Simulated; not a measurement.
# Relaxation around K on the Mg site in MgO

K on the Mg site in MgO, a crystal with space group Fm3̄m: neutral, in a supercell of 54 atoms whose total spin moment was set to 1 μB. The atoms were relaxed with r²SCAN.

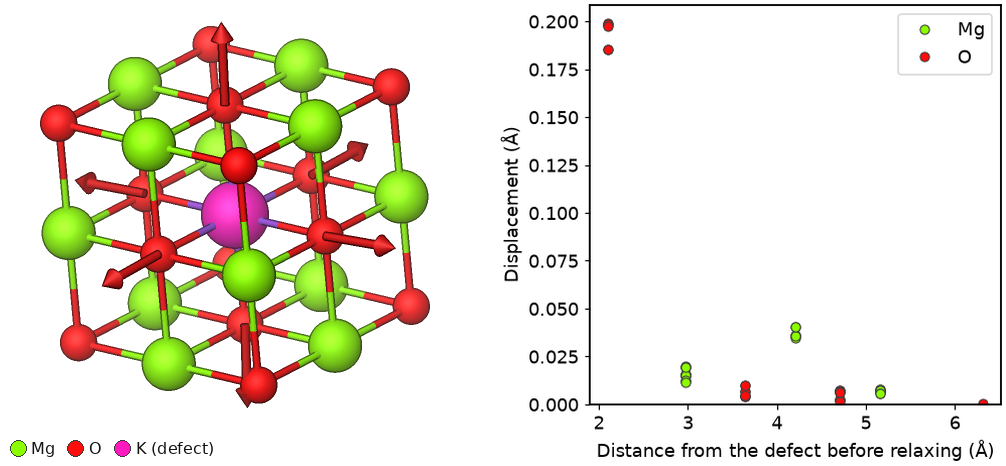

Left: the surroundings of the defect before relaxing, with arrows 8 times as long as the displacements. Right: how far each other atom moves.

The nearest neighbours of the K atom are six O. Their distance from it grows from 2.10 to 2.30 Å on average. The largest displacement of another atom is 0.20 Å; beyond 4.5 Å, half the shortest distance between a defect and its periodic image, no atom moves by more than 0.01 Å.

Measured cost: 5.2 min on 4 threads of Arm Neoverse V1, shared host (relaxation of atoms, r2SCAN, spin-polarised, KMg26O27, 54 atoms, k-mesh 1×1×1, cutoff 500 eV).
